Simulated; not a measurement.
# Two ways to exchange couplings in EuIr₂

EuIr₂ (space group Fd3̄m, No. 227), with a = 7.634 Å. Both sets of couplings belong to the same ferromagnetic state, calculated with the LDA+U functional (a plane-wave cutoff of 420 eV and 8 × 8 × 8 k-points), with U = 6 eV on Eu f. One comes from small turns of the moments, whose directions were held while everything else could respond; the other from the magnetic force theorem: the moments turn rigidly by small angles and nothing else responds. Energies follow E = −Σ J(ij) e(i)·e(j) with each pair counted twice, so J > 0 favours parallel moments.

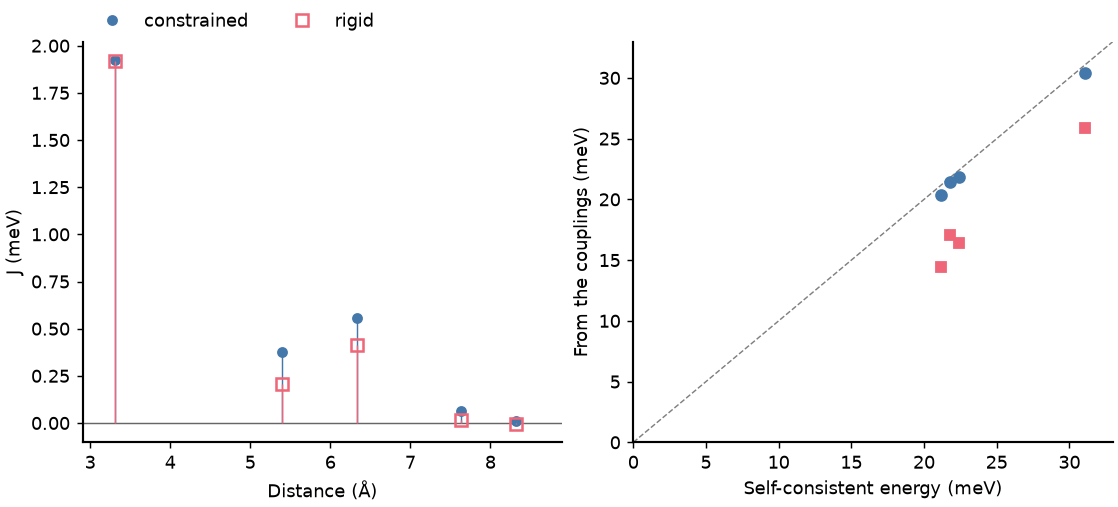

At 3.31 Å, where coupling is strongest, J is 1.92 meV with constrained and 1.92 meV with rigid moments. The second plot sets the energies of four other collinear orders, as the couplings predict them, against self-consistent runs (all per magnetic atom and from this state). The constrained set is off by 0.77 meV at most, the rigid one by 6.73 meV, and the constrained set is closer for every order. Rigid moments are the cheaper approximation; they can miss the size of a coupling and at times its sign. This is the order of the calculation; it isn't set against experiment here. The cell is a computed one from the Materials Project, not a measured one.

Run times and hardware (LDA+U, spin-polarised, EuIr2, cutoff 420 eV), all on 4 threads of Arm Neoverse V2, shared host:

| run | atoms | k-mesh | runs | wall time |
| --- | --- | --- | --- | --- |
| SCF | 6 | 8×8×8 | 1 | 20 s |
| SCF | 12 | 8×4×8 | 1 | 55 s |
| SCF | 12 | 8×8×4 | 2 | 55 to 56 s each |
| SCF, exchange couplings and bands, from a saved state | 6 | 8×8×8 | 2 | 74 s to 28 min each |

Each time is that of one step. Some steps read the files of earlier runs, which need not all be listed here.
